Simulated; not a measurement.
# Band structure of Tl₂Cl₃

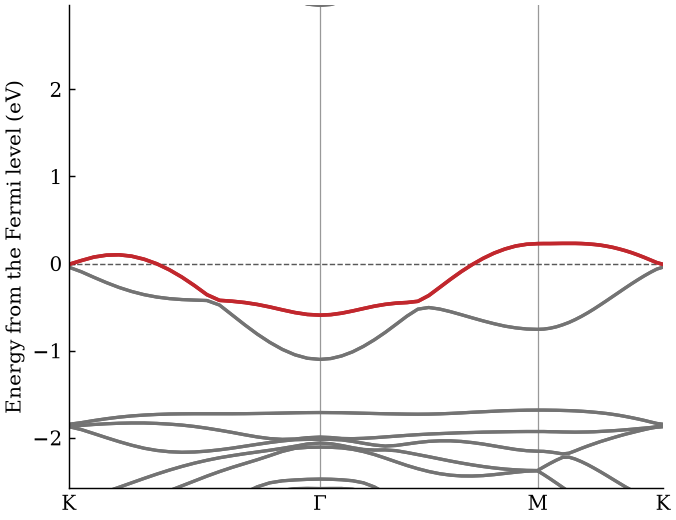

A single layer of Tl₂Cl₃ with a hexagonal cell, 5.7 Å from its lowest to its highest nuclei; a = 4.584 Å in the plane. The plot shows bands computed with r²SCAN and spin–orbit coupling (a plane-wave cutoff of 500 eV and 12 × 12 × 1 k-points). Zero is the Fermi level.

There is no gap: one band passes through the Fermi level on the path, each holding both spins. It runs from −0.59 eV at Γ to 0.23 eV between M and K (about 20 % of the way from M).

Run time: 5.5 min on 4 threads of Arm Neoverse V2, shared host (SCF and bands, r2SCAN, spin-orbit, Tl2Cl3, 5 atoms, k-mesh 12×12×1, cutoff 500 eV).
